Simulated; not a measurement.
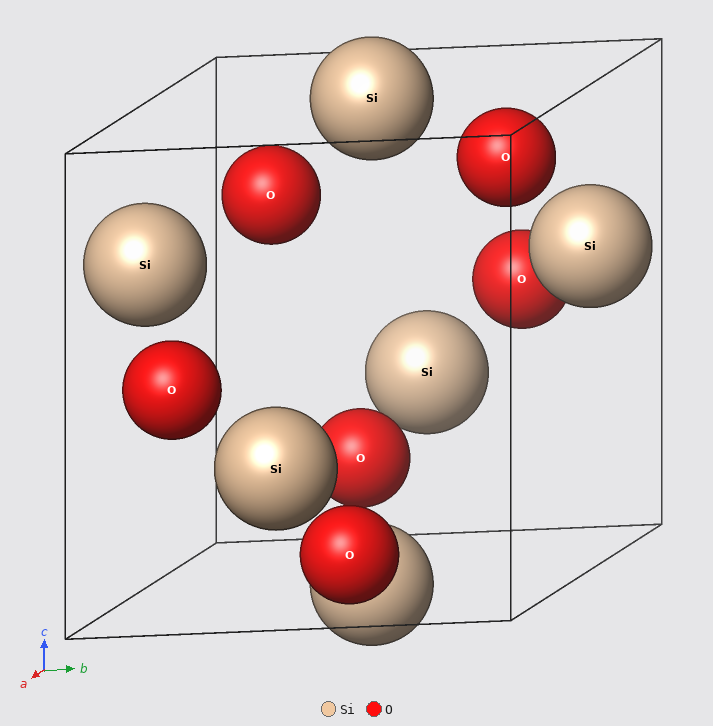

Crystal structure, spheres-only style, seen slightly off an axis. Thin lines show the conventional unit cell, with boundary atoms drawn in all their periodic places.

The box has a = 4.98 Å, b = 4.98 Å, c = 5.48 Å, α = 90.00°, β = 90.00°, γ = 120.00°.

> Formula?

SiO₂. The cell holds 3 Si, 6 O, counting shared atoms by their share.

> Name the space group.

P3_221 (No. 154), with Si on 3a and O on 6c.

The model was built from a measured structure from the Crystallography Open Database. The cell was then strained or its atoms displaced on purpose. The atoms were relaxed in a fixed cell with DFT, PBE, plane-wave PAW, scalar-relativistic, frozen cores.

Timing: the run behind this (9 atoms in its input) needed 5.3 s of wall time on 4 threads of AMD EPYC 9R45 (Zen 5), with a peak memory of 0.51 GiB. The host was shared, and the program was a development build.
